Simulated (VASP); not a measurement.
# ZrO₂: density of states by element and shell

ZrO₂, cubic, space group Fm3̄m (No. 225), a = 5.097 Å. Computed with rev-vdW-DF2 in VASP (10 × 10 × 10 k-points). The curves are smoothed (Gaussian, σ = 0.1 eV). Projections count the spheres around the atoms, so they don't add up to the total; percentages are shares of the projected part. Zero is the top of the valence band.

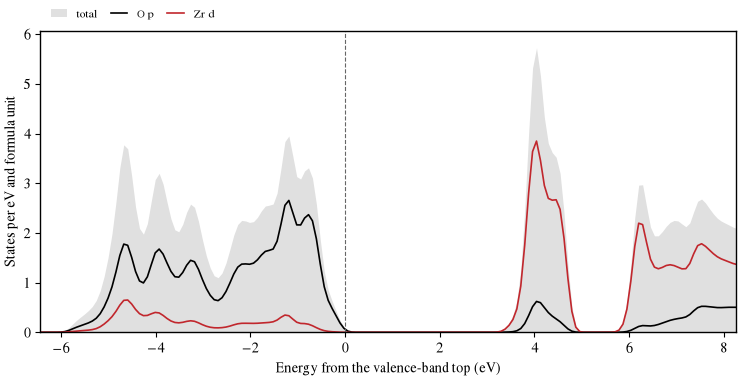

## Exercises

1. Where in the plot is the highest peak of filled states, and what makes it?
2. What are the highest filled states made of?
3. Read off the gap.

## Answers

1. Near −1.2 eV; mainly O p (87 %) with Zr d (10 %).
2. Almost purely O p (93 %), counted over the uppermost 1 eV.
3. About 3.3 eV.

rev-vdW-DF2 as a rule gives too small a gap. The cell's volume is 3 % below the measured one. Pure ZrO₂ takes this form only at high temperature.

Run time: 64 s on 2 MPI ranks of Intel Xeon Platinum 8488C (Sapphire Rapids), shared host (VASP, SCF and DOS, rev-vdW-DF2, ZrO2, 3 atoms, k-mesh 10×10×10, cutoff 520 eV).
